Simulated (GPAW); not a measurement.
# XANES of InRh at the Rh L₃ edge

InRh, cubic, space group Pm3̄m (No. 221), a = 3.196 Å. Nearest to the absorbing atom are eight In at 2.77 Å and six Rh at 3.20 Å. The Rh L₃ edge was computed with LDA in GPAW, from dipole transitions into the empty bands. One of the 18 atoms of the repeated cell carries a core hole, and the excited electron sits in the lowest empty state. Each line is drawn as a Gaussian of 2.13 eV full width that widens to 3.5 eV at 25 eV.

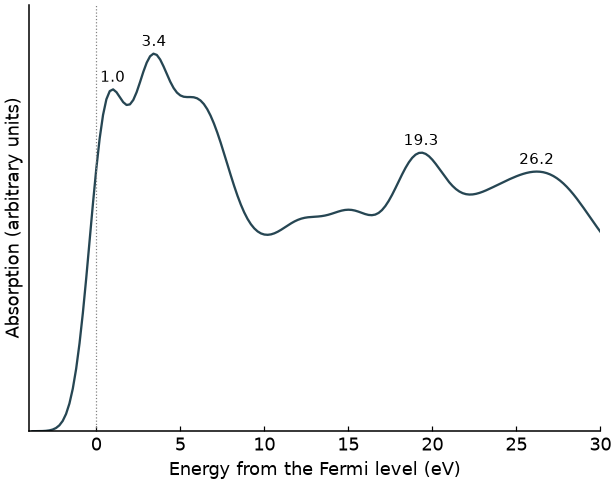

From a 2p level the dipole rule allows empty d and s states of the Rh atom; the d states dominate as a rule. The curve peaks 3.4 eV above the Fermi level; further maxima stand at 1.0 eV, 15.0 eV, 19.3 eV and 26.2 eV (91 %, 59 %, 74 % and 69 % of its height). It climbs through half its greatest height at −0.4 eV. The L₂ edge, which follows at higher energy, isn't included. Only 7.1 Å part a hole from its images, so a larger cell could change the shape somewhat.

Wall times of the underlying runs (GPAW, LDA, InRh, cutoff 430 eV), all on 4 MPI ranks of Arm Neoverse V2, shared host:

| run | atoms | k-mesh | spectrum's k-mesh | empty bands | core hole | wall time |
| --- | --- | --- | --- | --- | --- | --- |
| SCF | 2 | 8×8×8 | – | – | – | 5.7 s |
| core-level spectrum | 18 | 4×4×4 | 4×4×4 | 222 | XCH | 8.3 min |
